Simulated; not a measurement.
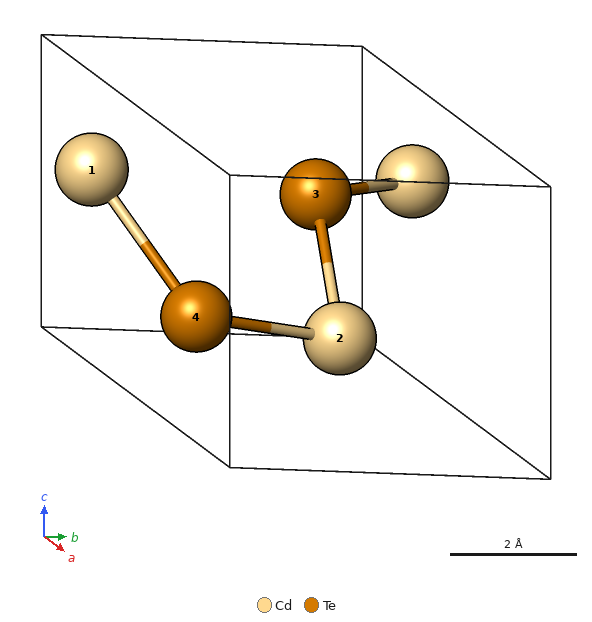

Fig. 1: The input geometry (ball-and-stick view of the cell of the calculation, set on other vectors, seen at an oblique angle; atoms are numbered from 1 in the order of the input). Near neighbours in the crystal (not all of them lie inside the picture): Cd has 4 Te at 2.83 to 2.93 Å; Te has 4 Cd at 2.83 to 2.93 Å.

**CdTe: single-point calculation**

System: CdTe (P2₁, 4 atoms in the cell).
Method: DFT PBE, scalar-relativistic, plane waves, PAW, PAW set soft_1, no spin polarisation.

The structure derives from a Materials Project entry. Figures and captions count atoms from 1; the log counts them from 0 in places.

The input:
```yaml
crystal:
  lattice:
    - [4.6759062032, 0.0, 0.0]
    - [-2.3379531016, 4.0494535577, 0.0]
    - [0.0, 0.0, 7.6685373764]
  atoms:
    - { symbol: Cd, position: [0.267036024, 0.6666666667, 0.0002450465] }
    - { symbol: Cd, position: [0.732963976, 0.3333333333, 0.5002450465] }
    - { symbol: Te, position: [0.3912019542, 0.6666666667, 0.3747549535] }
    - { symbol: Te, position: [0.6087980458, 0.3333333333, 0.8747549535] }
basis:
  ecutwfc: 420
kpoints:
  mp_grid: { grid: [9, 9, 4] }
hamiltonian:
  xc: pbe
  pseudopotentials: { kind: paw, paw: { folder: soft_1 } }
scf:
  occupations: { method: gaussian, width: 0.05 }
output:
  forces: true
  stress: true
  eigenvalues: true
```

Hardware: 1 thread of Arm Neoverse N1, 98 GiB of memory available, shared host.

Run as:
```bash
dft run input.yaml --threads 1 --pin off --max-ram 2048MiB --backend cpu --events-out ev --progress --plain --runs-dir out
```

Output:
```
Engine: dft, aarch64-unknown-linux-gnu
Pseudopotentials: kind: paw
Pseudopotential: Cd, paw, valence charge 20, recommended cutoff 420 eV (normal), [file]
Pseudopotential: Te, paw, valence charge 16, recommended cutoff 420 eV (normal), [file]
Functional definition: PBE
  parameter kappa = 0.804
  parameter beta = 0.06672455060314922
  exchange = pbe_x(kappa = kappa, mu = beta*pi^2/3)
  correlation = pbe_c(beta = beta)
Crystal: 4 atoms, lattice volume = 145.203 Å³
Basis set: ecut = 420 eV, 2815 PW (Γ), exchange–correlation on 64×64×108 points (8 copies of the dense FFT grid, shifted against one another)
Bands: 44, of which v1, the nominal top of the filled ones, is band 36 counted from 1 (35 counted from 0)
Symmetry: 2 space group operations
Space group: P21 (ITA 4), of the structure as read, at distance tolerance 5.3e-5 Å
k-points: 123 of 324 (time reversal used)
Non-local potential: Cd, projectors of the file, l = 0: 3, l = 1: 2, l = 2: 2, l = 3: 1
Non-local potential: Te, projectors of the file, l = 0: 2, l = 1: 2, l = 2: 2, l = 3: 1
PAW form: soft (Blöchl's): semilocal exchange-correlation on the pseudo side does not see the compensation charge
PAW one-centre angular grid: Cd, 590 points (default); XC on 64 Gauss nodes
PAW one-centre angular grid: Te, 590 points (default); XC on 64 Gauss nodes
Initial density: superposition of atomic densities (chi_scale 0.1, normalization cell, long waves kept (reshape's long-wave potential 0.00 eV rms))
Initial wavefunctions: pseudopotential atomic-orbital guess
Functional: x = pbe(κ = 0.804, μ = 0.2195149727645171), c = pbe(β = 0.06672455060314922)
SCF iter   1: F=—  HF=-30470.994562 eV  |F-HF|=—  |Δ(HF+E_count)|=         —  Δρ=2.10e-2  dr2=4.49e-1  ethr=3.10e-3  ⟨swp⟩=9.0  Hψ=23652  notcnv=0  defer=39
preconditioner: auto → Resta (q_TF=auto, 2.427 Å⁻¹)  ε∞=3.7  [insulator: Δε(μ)=0.468 eV  Ē_g=11.292 eV  σ=0.050 eV  W_gap=1.00  n_scr=34 (ndim 8)  ℏωp=18.5 eV  f_vac=0.171  D(μ)=0.00/eV (n_scr^D=0)  ε∞_Penn≈3.7]
SCF iter   2: F=—  HF=-30470.917299 eV  |F-HF|=—  |Δ(HF+E_count)|=   7.73e-2  Δρ=9.76e-3  dr2=1.05e-1  ethr=6.24e-4  ⟨swp⟩=2.3  Hψ=9052  notcnv=0  defer=354
SCF iter   3: F=—  HF=-30470.928572 eV  |F-HF|=—  |Δ(HF+E_count)|=   1.13e-2  Δρ=3.82e-3  dr2=1.84e-2  ethr=1.46e-4  ⟨swp⟩=3.0  Hψ=9132  notcnv=0  defer=231
automatic band count: iteration 3 solves 43 bands in place of 44: the levels show a gap, and the empty bands left out lie too high to hold charge; the band table lists the bands solved (type scf.n_extra_bands for more)
SCF iter   4: F=—  HF=-30470.930676 eV  |F-HF|=—  |Δ(HF+E_count)|=   2.10e-3  Δρ=6.02e-4  dr2=7.32e-4  ethr=2.55e-5  ⟨swp⟩=3.0  Hψ=9680  notcnv=0  defer=231
SCF iter   5: F=—  HF=-30470.931329 eV  |F-HF|=—  |Δ(HF+E_count)|=   6.54e-4  Δρ=2.65e-4  dr2=1.78e-4  ethr=1.02e-6  ⟨swp⟩=2.0  Hψ=8289  notcnv=0  defer=231
SCF iter   6: F=—  HF=-30470.931659 eV  |F-HF|=—  |Δ(HF+E_count)|=   3.30e-4  Δρ=5.99e-5  dr2=8.87e-6  ethr=2.47e-7  ⟨swp⟩=2.0  Hψ=7290  notcnv=0  defer=231
SCF iter   7: F=—  HF=-30470.931725 eV  |F-HF|=—  |Δ(HF+E_count)|=   6.56e-5  Δρ=1.81e-5  dr2=6.05e-7  ethr=1.23e-8  ⟨swp⟩=2.0  Hψ=7279  notcnv=0  defer=231
SCF iter   8: F=-30470.931727 eV  HF=-30470.931727 eV  |F-HF|=1.05e-7  |Δ(HF+E_count)|=   2.53e-6  Δρ=3.74e-6  dr2=3.00e-8  ethr=1.39e-10  ⟨swp⟩=13.0  Hψ=25960  notcnv=0
SCF 1 converged in 8 iterations: F = -30470.931727 eV  dr2 = 3.00e-8
  greatest PAW one-centre occupation: 1.000 electrons in one spin orbital (limit 2), on the Cd atom at site 1 (counted from 0), in its partial waves of l = 0
```

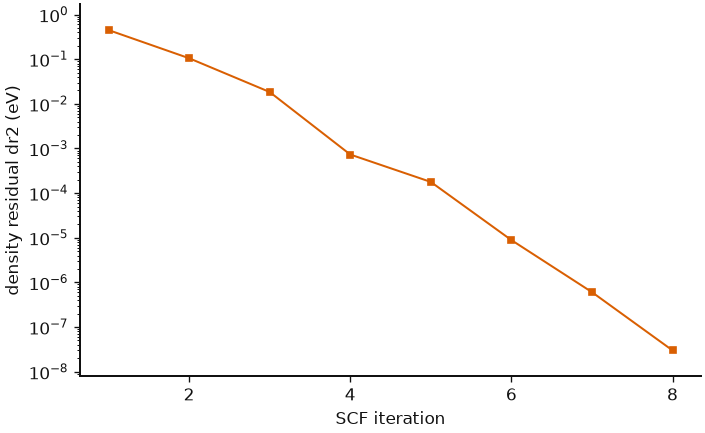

Fig. 2: Convergence of the self-consistent field: density residual dr2 against the SCF iteration. The residual falls at every step.

```
SCF converged after 8 iterations
Free energy (F): -30470.931727 eV
Harris-Foulkes:  -30470.931727 eV  (|F-HF|=1.05e-7)
Internal energy: -30470.931727 eV  (E = F + TS)
E sigma→0 (E₀):  -30470.931727 eV
Fermi energy:    6.901765 eV
--- Per-component energies (eV) ---
  E_band       = -1631.591992
  E_kinetic    = 1223.460287
  E_local      = -11873.988952  (includes V_loc(G=0)·N_el)
  E_nonlocal   = 372.659142
  E_hartree    = 5575.758287
  E_xc         = -556.226072
  E_vxc        = -593.614407  (∫ρ·V_xc dr)
  E_paw        = -17543.774631  (= ΣΔE_a)
  E_vpaw       = -1911.624929  (= ΣTr[D̂ρ^β])
  E_aug_tail   = 0.000875  (compensation charges beyond the density's cutoff)
  E_ewald      = -7668.820663
  E_smearing   = -0.000000  (= −TS)
  E_closure    = 0.000000  (closes the sum)
  Σ components = -30470.931727   (vs F -30470.931727, Δ=0.00e0)
--- Forces (eV/Å), atoms counted from 1 ---
  atom   1  Cd     0.13277451     0.02633599     0.11838950
  atom   2  Cd    -0.13277451    -0.02633599     0.11838950
  atom   3  Te    -0.12200815     0.01415226    -0.11838188
  atom   4  Te     0.12200815    -0.01415226    -0.11838188
  max |Σ_I F_I| component: 1.52e-5 eV/Å
--- Stress (GPa, compression-positive) ---
       -0.224155      -0.343581       0.000000
       -0.343581      -0.028475       0.000000
        0.000000       0.000000      -0.770887
  P = ⅓ Tr σ = -0.3412 GPa (-3.412 kbar)
--- Band table (eV; the first three rows and the last of 123) ---
  k-point 0: bands = ["-95.4136", "-95.4136", "-56.4781", "-56.4781", "-56.4696", "-56.4696", "-56.4619", "-56.4619", "-29.3083", "-29.3082", "-29.3030", "-29.3029", "-29.3006", "-29.3006", "-29.2882", "-29.2882", "-29.2841", "-29.2836", "-4.2384", "-3.8704", "-1.5180", "-1.5072", "-1.4761", "-1.4641", "-1.4348", "-1.3118", "-1.2962", "-1.2899", "-1.2641", "-1.0126", "2.5924", "5.8886", "5.9369", "6.4402", "6.5812", "6.6228", "7.1807", "8.2332", "10.9144", "11.2948", "11.4844", "12.0914", "12.4010"]
  k-point 1: bands = ["-95.4136", "-95.4136", "-56.4781", "-56.4781", "-56.4696", "-56.4696", "-56.4619", "-56.4619", "-29.3083", "-29.3082", "-29.3030", "-29.3030", "-29.3006", "-29.3006", "-29.2882", "-29.2882", "-29.2840", "-29.2836", "-4.1844", "-3.9234", "-1.5092", "-1.4882", "-1.4761", "-1.4692", "-1.4242", "-1.3060", "-1.2955", "-1.2881", "-1.2710", "-1.1244", "3.0091", "5.3757", "5.9941", "6.0323", "6.3605", "6.5078", "8.1123", "8.3196", "11.0869", "11.1656", "11.4611", "11.9097", "12.1239"]
  k-point 2: bands = ["-95.4136", "-95.4136", "-56.4781", "-56.4781", "-56.4696", "-56.4696", "-56.4619", "-56.4619", "-29.3082", "-29.3082", "-29.3030", "-29.3030", "-29.3006", "-29.3006", "-29.2882", "-29.2882", "-29.2838", "-29.2838", "-4.0535", "-4.0535", "-1.4894", "-1.4894", "-1.4747", "-1.4747", "-1.3336", "-1.3336", "-1.2890", "-1.2890", "-1.2746", "-1.2746", "4.0471", "4.0471", "6.1713", "6.1713", "6.2545", "6.2545", "8.4732", "8.4732", "11.3726", "11.3726", "11.5802", "11.5802", "12.0547"]
  k-point 122: bands = ["-95.4136", "-95.4136", "-56.4781", "-56.4781", "-56.4696", "-56.4696", "-56.4619", "-56.4619", "-29.3081", "-29.3081", "-29.3028", "-29.3028", "-29.3006", "-29.3006", "-29.2882", "-29.2882", "-29.2838", "-29.2838", "-3.8437", "-3.8437", "-1.4219", "-1.4219", "-1.4039", "-1.4039", "-1.3196", "-1.3196", "-1.2820", "-1.2820", "-0.9995", "-0.9995", "2.8180", "2.8180", "4.9711", "4.9711", "5.4948", "5.4948", "9.3124", "9.3124", "10.6806", "10.6806", "12.5808", "12.5809", "13.4030"]
```

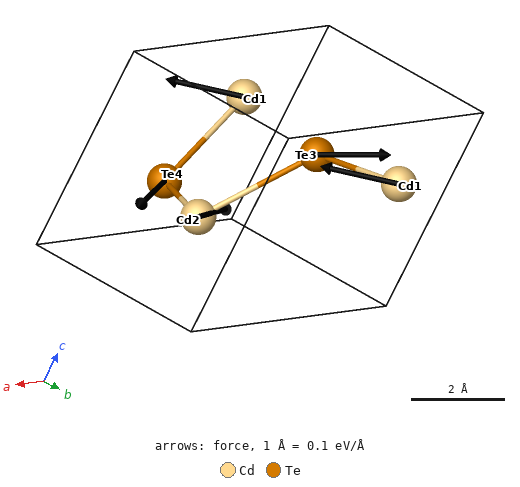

Fig. 3: Forces on the atoms as black arrows (ball-and-stick view of the cell of the calculation, set on other vectors, seen at an oblique angle; atoms are numbered from 1 in the order of the input). The largest act on Cd1, Cd2 (0.18 eV/Å); Te3, Te4 (0.17 eV/Å). The geometry is not a stationary point of this energy.

Key numbers:

- outcome: converged
- space group (tolerance 0.01 Å): P2₁ (4)
- electrons treated: 72
- free energy: −30470.9317 eV
- Fermi energy: 6.902 eV
- gap on the k-point mesh: 0.56 eV
- pressure: −0.34 GPa
- largest force (length of the vector): 0.180 eV/Å
- wall time: 2.3 min
- peak memory: 0.72 GiB
